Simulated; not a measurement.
## EuCd2Sb2: parallel and opposed starts

Does EuCd2Sb2 prefer parallel or opposed moments?

Method: PBE with U = 6 eV on Eu f; plane-wave spin-polarised DFT, collinear, default PAW files, self-consistent single point.

**1. Set-up**

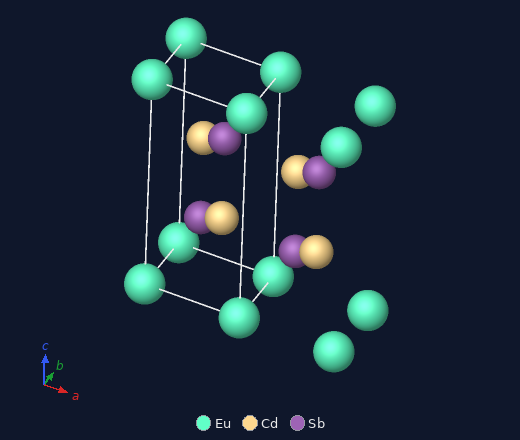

Start, viewed slightly off an axis; europium green, cadmium orange, antimony purple. 2×1×1 cells are drawn. Some periodic images of atoms are drawn too.

Coordinates:

```cif
data_structure
_symmetry_space_group_name_H-M 'P-3m1'
_symmetry_Int_Tables_number 164
_cell_length_a 4.7439
_cell_length_b 4.7439
_cell_length_c 7.7045
_cell_angle_alpha 90.000
_cell_angle_beta 90.000
_cell_angle_gamma 120.000
_cell_volume 150.16
loop_
_atom_site_label
_atom_site_type_symbol
_atom_site_symmetry_multiplicity
_atom_site_Wyckoff_symbol
_atom_site_fract_x
_atom_site_fract_y
_atom_site_fract_z
_atom_site_occupancy
Eu1 Eu 1 a 0.00000 0.00000 0.00000 1
Cd1 Cd 2 d 0.66667 0.33333 0.36530 1
Sb1 Sb 2 d 0.66667 0.33333 0.75441 1
```

**2. Run 1 (ferro +)**

A self-consistent run from these starting moments shows which magnetic state they lead to.

All moments start parallel, the simplest order.

input.yaml

```yaml
crystal:
  lattice:
    - [4.7439215846, 0.0, 0.0]
    - [-2.3719607923, 4.1083566058, 0.0]
    - [0.0, 0.0, 7.70451817]
  atoms:
    - { symbol: Eu, position: [0.0, 0.0, 0.0], spin: 7.0 }
    - { symbol: Cd, position: [0.66666667, 0.33333333, 0.36530419] }
    - { symbol: Cd, position: [0.33333333, 0.66666667, 0.63469581] }
    - { symbol: Sb, position: [0.66666667, 0.33333333, 0.75441209] }
    - { symbol: Sb, position: [0.33333333, 0.66666667, 0.24558791] }
magnetization:
  spin_polarized: true
kpoints:
  mp_grid: { grid: [8, 8, 6] }
hamiltonian:
  xc: pbe
  hubbard: { sites: [{ species: Eu, l: f, u_eff: 6.0 }] }
scf:
  occupations: { method: fermi_dirac, width: 0.15 }
checkpoint:
  write: ground.run
  compress: false
  write_wavefunctions: false
  write_every: 100000
```

On the command line:

```
$ dft run input.yaml --threads 4 --pin off --max-ram 8192MiB --backend cpu --events-out ev --progress --plain --runs-dir out
```

Numbers of over 12 decimals in the logs are rounded to 6 here.

The log of the run:

```text
Eu: projections on atomic orbitals take those of the free atom [Kr 4d10] 4f7 5s2 5p6 5d0 6s2, of charge +0.00 (hamiltonian.pseudopotentials.projection_atoms); the dataset's partial waves leave at most 1.0e-3 of an orbital's norm unspanned inside its sphere
Cd: projections on atomic orbitals take those of the free atom [Ar 3d10] 4s2 4p6 4d10 5s2, of charge +0.00 (hamiltonian.pseudopotentials.projection_atoms); the dataset's partial waves leave at most 1.3e-5 of an orbital's norm unspanned inside its sphere
Sb: projections on atomic orbitals take those of the free atom [Kr] 4d10 5s2 5p3, of charge +0.00 (hamiltonian.pseudopotentials.projection_atoms); the dataset's partial waves leave at most 3.6e-6 of an orbital's norm unspanned inside its sphere
band count auto-derived: 58 (N_el = 87.0; filled up to band 44; 57 by the electrons, moments and atoms)
Engine: dft, aarch64-unknown-linux-gnu
Pseudopotentials: kind: paw
Pseudopotential: Eu, paw, valence charge 17, recommended cutoff 420 eV (normal), Eu.paw
Pseudopotential: Cd, paw, valence charge 20, recommended cutoff 420 eV (normal), Cd.paw
Pseudopotential: Sb, paw, valence charge 15, recommended cutoff 420 eV (normal), Sb.paw
Functional definition: PBE
  parameter kappa = 0.804
  parameter beta = 0.066725
  exchange = pbe_x(kappa = kappa, mu = beta*pi^2/3)
  correlation = pbe_c(beta = beta)
Crystal: 5 atoms, lattice volume = 150.159 Å³
Basis set: ecut = 420 eV, 2875 PW (Γ)
Bands: 58, of which v1, the nominal top of the filled ones, is band 44 counted from 1 (43 counted from 0)
Symmetry: 12 space group operations
Space group: P-3m1 (ITA 164), of the structure as read, at distance tolerance 5.3e-5 Å
Magnetic group: BNS 164.85 (UNI 1315), of the structure as read, at distance tolerance 5.3e-5 Å
k-points: 50 of 384
Non-local potential: Eu, projectors of the file, l = 0: 3, l = 1: 2, l = 2: 2, l = 3: 3
Non-local potential: Cd, projectors of the file, l = 0: 3, l = 1: 2, l = 2: 2, l = 3: 1
Non-local potential: Sb, projectors of the file, l = 0: 2, l = 1: 2, l = 2: 2, l = 3: 2
PAW form: soft (Blöchl's): semilocal exchange-correlation on the pseudo side does not see the compensation charge
PAW one-centre angular grid: Eu, 590 points (default); XC on 64 Gauss nodes
PAW one-centre angular grid: Cd, 590 points (default); XC on 64 Gauss nodes
PAW one-centre angular grid: Sb, 590 points (default); XC on 64 Gauss nodes
Initial density: superposition of atomic densities (chi_scale 0.1, normalization cell, long waves kept (reshape's long-wave potential 0.11 eV rms))
Initial wavefunctions: pseudopotential atomic-orbital guess
Functional: x = pbe(κ = 0.804, μ = 0.219515), c = pbe(β = 0.066725)
SCF iter   1: F=—  HF=-38245.059764 eV  |F-HF|=—  |Δ(HF+E_count)|=         —  Δρ=3.56e-2 (↑3.56e-2 ↓2.05e-2)  dr2=2.40e0  dr2_m=5.60e-1  M=6.978 μB ∫|m|=7.133 μB  β_m=0.30  ethr=3.10e-3  ⟨swp⟩=6.3  Hψ=21396  notcnv=0  defer=26
preconditioner: auto → Kerker (q_TF=auto, 2.491 Å⁻¹)  [metal: Δε(μ)=0.090 eV  Ē_g=11.189 eV  σ=0.150 eV  W_gap=0.15  n_scr=36 (ndim 8)  ℏωp=20.6 eV  f_vac=0.035  D(μ)=0.45/eV (n_scr^D=0)]
spin=Collinear: Kerker preconditioning applied to the charge; magnetization (m = ρ↑ − ρ↓) channel mixes plain (no charge-response kernel on spin).
SCF iter   2: F=—  HF=-38245.427480 eV  |F-HF|=—  |Δ(HF+E_count)|=   3.68e-1  Δρ=2.25e-2 (↑2.25e-2 ↓1.42e-2)  dr2=1.11e0  dr2_m=2.38e-1  M=6.988 μB ∫|m|=7.160 μB  β_m=0.49  ethr=2.75e-3  ⟨swp⟩=3.6  Hψ=10647  notcnv=0
SCF iter   3: F=—  HF=-38246.591329 eV  |F-HF|=—  |Δ(HF+E_count)|=    1.16e0  Δρ=9.13e-3 (↑9.13e-3 ↓5.12e-3)  dr2=3.20e-1  dr2_m=2.40e-2  M=7.003 μB ∫|m|=7.211 μB  β_m=0.66  ethr=1.28e-3  ⟨swp⟩=3.5  Hψ=15257  notcnv=0  defer=3
SCF iter   4: F=—  HF=-38246.716101 eV  |F-HF|=—  |Δ(HF+E_count)|=   1.25e-1  Δρ=2.64e-3 (↑2.64e-3 ↓1.92e-3)  dr2=2.74e-2  dr2_m=3.00e-3  M=7.002 μB ∫|m|=7.217 μB  β_m=0.73  ethr=3.67e-4  ⟨swp⟩=3.7  Hψ=14565  notcnv=0
SCF iter   5: F=—  HF=-38246.739835 eV  |F-HF|=—  |Δ(HF+E_count)|=   2.37e-2  Δρ=8.97e-4 (↑8.97e-4 ↓8.85e-4)  dr2=9.88e-3  dr2_m=6.31e-5  M=7.000 μB ∫|m|=7.208 μB  β_m=0.87  ethr=3.15e-5  ⟨swp⟩=2.1  Hψ=8939  notcnv=0
SCF iter   6: F=—  HF=-38246.742552 eV  |F-HF|=—  |Δ(HF+E_count)|=   2.72e-3  Δρ=3.51e-4 (↑3.51e-4 ↓3.44e-4)  dr2=1.30e-3  dr2_m=5.07e-6  M=6.999 μB ∫|m|=7.206 μB  β_m=0.89  ethr=1.14e-5  ⟨swp⟩=2.1  Hψ=10177  notcnv=0
SCF iter   7: F=—  HF=-38246.742975 eV  |F-HF|=—  |Δ(HF+E_count)|=   4.22e-4  Δρ=1.87e-4 (↑1.84e-4 ↓1.87e-4)  dr2=4.00e-4  dr2_m=2.71e-7  M=6.998 μB ∫|m|=7.206 μB  β_m=0.94  ethr=1.49e-6  ⟨swp⟩=2.0  Hψ=9837  notcnv=0
SCF iter   8: F=—  HF=-38246.743305 eV  |F-HF|=—  |Δ(HF+E_count)|=   3.30e-4  Δρ=1.19e-4 (↑1.19e-4 ↓7.20e-5)  dr2=8.90e-5  dr2_m=2.49e-6  M=6.999 μB ∫|m|=7.206 μB  β_m=0.97  ethr=4.60e-7  ⟨swp⟩=2.0  Hψ=9474  notcnv=0
Initial density: handed on by an earlier stage of this run
iter 1 solved again at ethr=1.05e-7 eV; its pass at ethr=1.15e-6 eV (dr2=9.17e-5 eV) is discarded
SCF iter   1: F=—  HF=-38246.743306 eV  |F-HF|=—  |Δ(HF+E_count)|=         —  Δρ=1.08e-4 (↑1.08e-4 ↓7.23e-5)  dr2=8.56e-5  dr2_m=1.73e-6  M=6.998 μB ∫|m|=7.206 μB  ethr=1.05e-7  ⟨swp⟩=1.5  Hψ=42691  notcnv=0
iteration 1: the SCF starts in the orbital order of the open f shells that the search before it chose, by its bands or by converging an SCF in each of two, with that order's moments; no other order was found more than 0.2 meV higher (one found slightly lower counts as degenerate)
preconditioner: auto → Kerker (q_TF=auto, 2.491 Å⁻¹)  [metal: Δε(μ)=0.127 eV  Ē_g=12.271 eV  σ=0.150 eV  W_gap=0.21  n_scr=36 (ndim 8)  ℏωp=21.2 eV  f_vac=0.049  D(μ)=0.31/eV (n_scr^D=0)]
spin=Collinear: Kerker preconditioning applied to the charge; magnetization (m = ρ↑ − ρ↓) channel mixes plain (no charge-response kernel on spin).
SCF iter   2: F=—  HF=-38246.743441 eV  |F-HF|=—  |Δ(HF+E_count)|=   1.36e-4  Δρ=1.76e-4 (↑1.76e-4 ↓8.47e-5)  dr2=1.84e-4  dr2_m=6.20e-6  M=6.998 μB ∫|m|=7.205 μB  β_m=0.30  ethr=9.84e-8  ⟨swp⟩=2.0  Hψ=9520  notcnv=0
SCF iter   3: F=—  HF=-38246.743414 eV  |F-HF|=—  |Δ(HF+E_count)|=   2.76e-5  Δρ=7.27e-5 (↑7.27e-5 ↓5.43e-5)  dr2=9.73e-5  dr2_m=4.11e-7  M=6.998 μB ∫|m|=7.206 μB  β_m=0.39  ethr=9.84e-8  ⟨swp⟩=1.6  Hψ=6262  notcnv=0
SCF iter   4: F=—  HF=-38246.743402 eV  |F-HF|=—  |Δ(HF+E_count)|=   1.15e-5  Δρ=2.83e-5 (↑2.77e-5 ↓2.83e-5)  dr2=4.36e-5  dr2_m=5.27e-9  M=6.998 μB ∫|m|=7.206 μB  β_m=0.59  ethr=9.84e-8  ⟨swp⟩=1.0  Hψ=5801  notcnv=0
SCF iter   5: F=—  HF=-38246.743395 eV  |F-HF|=—  |Δ(HF+E_count)|=   6.98e-6  Δρ=1.54e-5 (↑1.54e-5 ↓1.09e-5)  dr2=4.61e-6  dr2_m=3.75e-8  M=6.998 μB ∫|m|=7.206 μB  β_m=0.70  ethr=5.01e-8  ⟨swp⟩=1.9  Hψ=6359  notcnv=0
SCF iter   6: F=—  HF=-38246.743395 eV  |F-HF|=—  |Δ(HF+E_count)|=   7.30e-7  Δρ=5.60e-6 (↑4.85e-6 ↓5.60e-6)  dr2=5.02e-7  dr2_m=2.11e-9  M=6.998 μB ∫|m|=7.206 μB  β_m=0.83  ethr=5.30e-9  ⟨swp⟩=2.0  Hψ=7911  notcnv=0
SCF iter   7: F=-38246.743395 eV  HF=-38246.743395 eV  |F-HF|=3.19e-8  |Δ(HF+E_count)|=   6.55e-8  Δρ=2.97e-6 (↑2.97e-6 ↓2.37e-6)  dr2=9.82e-8  dr2_m=1.42e-9  M=6.998 μB ∫|m|=7.206 μB  ethr=1.15e-10  ⟨swp⟩=4.6  Hψ=20601  notcnv=0
SCF 1 converged in 7 iterations: F = -38246.743395 eV  dr2 = 9.82e-8
  greatest PAW one-centre occupation: 1.000 electrons in one spin orbital (limit 2), on the Cd atom at site 2 (counted from 0), in its partial waves of l = 0
SCF converged after 15 iterations (8 of them in the search for the orbital order of the open f shells)
Magnetization: 6.9984 μB (46.9992 up, 40.0008 down)
Absolute magnetization: 7.2080 μB (∫|ρ↑−ρ↓|, with the PAW one-centre terms)
Spin contamination: 0.0364 ħ² per cell (⟨S²⟩ above its minimum at these occupations)
Per-site moments (μB) at R_I (Å): [(6.944353, 1.373184), (-0.00713541, 1.192142), (-0.00713541, 1.192142), (-0.025080, 1.192142), (-0.025080, 1.192142)]
Free energy (F): -38246.743395 eV
Harris-Foulkes:  -38246.743395 eV  (|F-HF|=3.19e-8)
Internal energy: -38246.715462 eV  (E = F + TS)
E sigma→0 (E₀):  -38246.729428 eV
Entropy (-TS):   -0.027932 eV (-5.586 meV/atom)
Fermi energy:    10.478328 eV
--- Per-component energies (eV) ---
  E_band       = -1297.331053
  E_kinetic    = 1774.570575
  E_local      = -12718.165137  (includes V_loc(G=0)·N_el)
  E_nonlocal   = 1272.958774
  E_hartree    = 5766.577128
  E_xc         = -807.365880
  E_vxc        = -838.589778  (∫ρ·V_xc dr)
  E_hubbard    = 0.080507  (on-site DFT+U / exact-exchange correction)
  E_vhub       = -20.816839  (the Hubbard potential's part of the band-sum identity)
  E_paw        = -23710.998912  (= ΣΔE_a)
  E_vpaw       = -2300.449243  (= ΣTr[D̂ρ^β])
  E_aug_tail   = 0.000023  (compensation charges beyond the density's cutoff)
  E_ewald      = -9824.372541
  E_smearing   = -0.027932  (= −TS)
  E_closure    = -0.000000  (closes the sum)
  Σ components = -38246.743395   (vs F -38246.743395, Δ=0.00e0)
--- Band table (eV; the first three rows and the last of 100) ---
  k-point 0 ↑: bands = [... 40 lower, 8.0179, 8.0684, 8.9132, 8.9132, 10.2859, 10.5442, 10.5442, 10.7217, ... 10 higher]
  k-point 1 ↑: bands = [... 40 lower, 8.0180, 8.0683, 8.9787, 8.9787, 9.7740, 10.3831, 10.3831, 10.3934, ... 10 higher]
  k-point 2 ↑: bands = [... 40 lower, 8.0184, 8.0683, 8.8902, 9.1477, 9.1477, 10.0615, 10.0615, 10.3764, ... 10 higher]
  k-point 49 ↓: bands = [... 40 lower, 11.9087, 12.0938, 13.4569, 13.6619, 13.9967, 14.5470, 14.9394, 15.3482, ... 10 higher]
Occupation matrices written to <dir>
```

Wall time 31 s (4 threads of Arm Neoverse V2, shared host); peak memory 1 GiB; 1.9 min of CPU time.

Reading the cycles: dr2 is the Hartree energy of the density residual (eV), the measure of convergence; HF is the Harris–Foulkes estimate of the energy, which meets the free energy F at convergence.

Site moment by atom:

```
atom  site moment (μB)
 Eu1              6.94
 Cd2             -0.01
 Cd3             -0.01
 Sb4             -0.03
 Sb5             -0.03
```

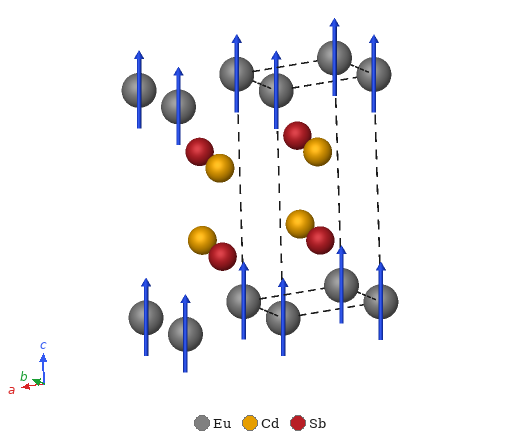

Site moment as arrows, the longest 6.94 μB. Up and down stand for the sign. Arrows give size and sign along the axis of quantisation, drawn up and down the page. 2×1×1 cells are drawn. Some periodic images of atoms are drawn too.

The run ends ferromagnetic, with moments up to 6.94 μB.

**3. Order 2, typed as antiferro q=(0,1/2,0) +−**

Wavevectors q are in fractions of the reciprocal vectors of the first cell as typed.

Opposed moments come next; the k mesh has the same density, so that energies compare.

The cell is doubled to 10 atoms to hold this order.

input.yaml, the sections that differ from step 2:

```yaml
crystal:
  lattice:
    - [4.7439215846, 0.0, 0.0]
    - [-4.7439215846, 8.2167132116, 0.0]
    - [0.0, 0.0, 7.70451817]
  atoms:
    - { symbol: Eu, position: [0.0, 0.0, 0.0], spin: 7.0 }
    - { symbol: Eu, position: [0.0, 0.5, 0.0], spin: -7.0 }
    - { symbol: Cd, position: [0.66666667, 0.166666665, 0.36530419] }
    - { symbol: Cd, position: [0.66666667, 0.666666665, 0.36530419] }
    - { symbol: Cd, position: [0.33333333, 0.333333335, 0.63469581] }
    - { symbol: Cd, position: [0.33333333, 0.833333335, 0.63469581] }
    - { symbol: Sb, position: [0.66666667, 0.166666665, 0.75441209] }
    - { symbol: Sb, position: [0.66666667, 0.666666665, 0.75441209] }
    - { symbol: Sb, position: [0.33333333, 0.333333335, 0.24558791] }
    - { symbol: Sb, position: [0.33333333, 0.833333335, 0.24558791] }
kpoints:
  mp_grid: { grid: [8, 4, 6] }
# magnetization, hamiltonian, scf, checkpoint: as in step 2
```

The log of the run:

```text
[...]
Crystal: 10 atoms, lattice volume = 300.318 Å³
Basis set: ecut = 420 eV, 5813 PW (Γ)
Bands: 115, of which v1, the nominal top of the filled ones, is band 87 counted from 1 (86 counted from 0)
Symmetry: 4 space group operations
[...]
k-points: 66 of 192
[...]
Starting magnetic order: antiferromagnet; a translation exchanges its spin sublattices: spin-degenerate at every k-point
[...]
SCF iter   1: F=—  HF=-76490.094137 eV  |F-HF|=—  |Δ(HF+E_count)|=         —  Δρ=2.92e-2 (↑2.92e-2 ↓2.92e-2)  dr2=4.84e0  dr2_m=1.13e0  M=-0.000 μB ∫|m|=14.153 μB  β_m=0.30  ethr=3.10e-3  ⟨swp⟩=6.2  Hψ=56681  notcnv=0  defer=8
[...]
SCF iter   8: F=-76493.486745 eV  HF=-76493.486745 eV  |F-HF|=3.99e-8  |Δ(HF+E_count)|=   6.34e-8  Δρ=1.27e-6 (↑1.24e-6 ↓1.27e-6)  dr2=3.88e-8  dr2_m=5.65e-11  M=0.000 μB ∫|m|=14.363 μB  ethr=5.75e-11  ⟨swp⟩=5.3  Hψ=58448  notcnv=0
SCF 1 converged in 8 iterations: F = -76493.486745 eV  dr2 = 3.88e-8
[...]
SCF converged after 16 iterations (8 of them in the search for the orbital order of the open f shells)
Magnetization: 0.0000 μB (87.0000 up, 87.0000 down)
Absolute magnetization: 14.3679 μB (∫|ρ↑−ρ↓|, with the PAW one-centre terms)
[...]
Per-site moments (μB) at R_I (Å): [(6.949502, 1.373184), (-6.949501, 1.373184), (0.00302232, 1.192142), (-0.00302238, 1.192142), (-0.00302238, 1.192142), (0.00302232, 1.192142), (-0.00225931, 1.192142), (0.00225925, 1.192142), (0.00225925, 1.192142), (-0.00225931, 1.192142)]
Free energy (F): -76493.486745 eV
[...]
Internal energy: -76493.431798 eV  (E = F + TS)
E sigma→0 (E₀):  -76493.459271 eV
Entropy (-TS):   -0.054947 eV (-5.495 meV/atom)
Fermi energy:    10.481807 eV
[...]
--- Band table (eV; the first three rows and the last of 132) ---
  k-point 0 ↑: bands = [... 83 lower, 8.9982, 10.1846, 10.4602, 10.4616, 10.6988, 10.7471, 10.9773, 12.1823, ... 24 higher]
  k-point 1 ↑: bands = [... 83 lower, 9.1036, 9.7193, 10.3092, 10.3104, 10.3906, 10.8497, 11.5721, 12.1356, ... 24 higher]
  k-point 2 ↑: bands = [... 83 lower, 9.2167, 9.2962, 9.9927, 9.9935, 10.3847, 11.1159, 11.7062, 11.7633, ... 24 higher]
  k-point 65 ↓: bands = [... 83 lower, 8.5459, 8.6888, 9.0342, 9.1964, 11.6158, 11.7659, 11.8054, 12.0338, ... 24 higher]
Occupation matrices written to <dir>
```

It took 3.6 min on 4 threads; peak memory 3.5 GiB; 14 min of CPU time.

Site moment by atom:

```
atom  site moment (μB)
 Eu1              6.95
 Eu2             -6.95
 Cd3              0.00
 Cd4              0.00
 Cd5              0.00
 Cd6              0.00
 Sb7              0.00
 Sb8              0.00
 Sb9              0.00
Sb10              0.00
```

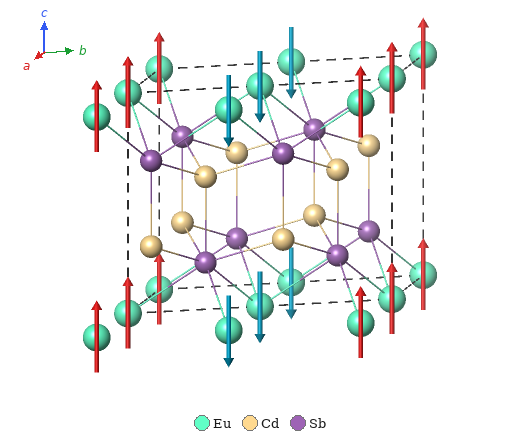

Site moment as arrows, the longest 6.95 μB. Up and down stand for the sign. Arrows give size and sign along the axis of quantisation, drawn up and down the page. The two directions have two colours. Bonds to atoms that aren't drawn are left out. 2×1×1 cells are drawn. Some periodic images of atoms are drawn too.

The run ends antiferromagnetic, with moments up to 6.95 μB.

**4. Energies of the orders**

Lowest of the starts tried; no proof of the ground state. Ranking, by row:

```
             typed order        final state  order kept  energy over the lowest (meV an atom)  energy (meV a magnetic atom)  largest moment (μB)  net moment (μB a cell)  atoms
                 ferro +      ferromagnetic         yes                                     0                             0                6.944                   6.998      5
antiferro q=(0,1/2,0) +-  antiferromagnetic         yes                                 0.004                         0.022                6.949                       0     10
```

**5. Outcome**

| Item | Value |
| --- | --- |
| lowest state found | ferromagnetic (typed ferro +) |
| largest site moment in that state | 6.94 μB |
| net moment a cell in that state | 7 μB |
| next state | antiferromagnetic, 0.0222 meV a magnetic atom higher |

In words: Of the runs that finished, the ferromagnetic state from the start «ferro +» lies lowest, with moments up to 6.94 μB, 0.022 meV a magnetic atom below the next, an antiferromagnetic state. The two lowest states lie so close that the mesh, the functional or spin–orbit coupling could swap them. The moments on Eu change by no more than 1 % between the orders, so they keep their size. The smearing matters: by the energies extrapolated to zero width, «antiferro q=(0,1/2,0) +−» would come first. These are free energies at a smearing of 0.15 eV; extrapolated to zero width the step to the next state is -0.207 meV a magnetic atom.

Caveats: Only free energies at a smearing of 0.15 eV are compared; with states at the Fermi level the differences shift at zero width. Only 2 distinct end states were reached, which is no proof of the ground state: further patterns and wavevectors are not in the ranking. The cell is a computed entry of a database, at its computed volume; whether it is the phase that this substance takes at low temperature was not checked, so the results belong to this structure alone. The 4f shell is half filled, so it carries no orbital moment to first order.

[Logs and program files are shortened in this print: banners, set-up blocks, solver, clock and traceback lines can be left out without a mark of their own.]

[Logs are printed without paths, hosts, clocks, repeated set-up lines and the standing remarks that a program may print on its own settings, such as how far it seeks lower states.]

[Hosts, paths, dates, database ids (printed as entryN), source tags and the programs' standing remarks are cut or masked in the printed files.]

[Where a cell is said to come from a database of computed structures, the database is the Materials Project.]
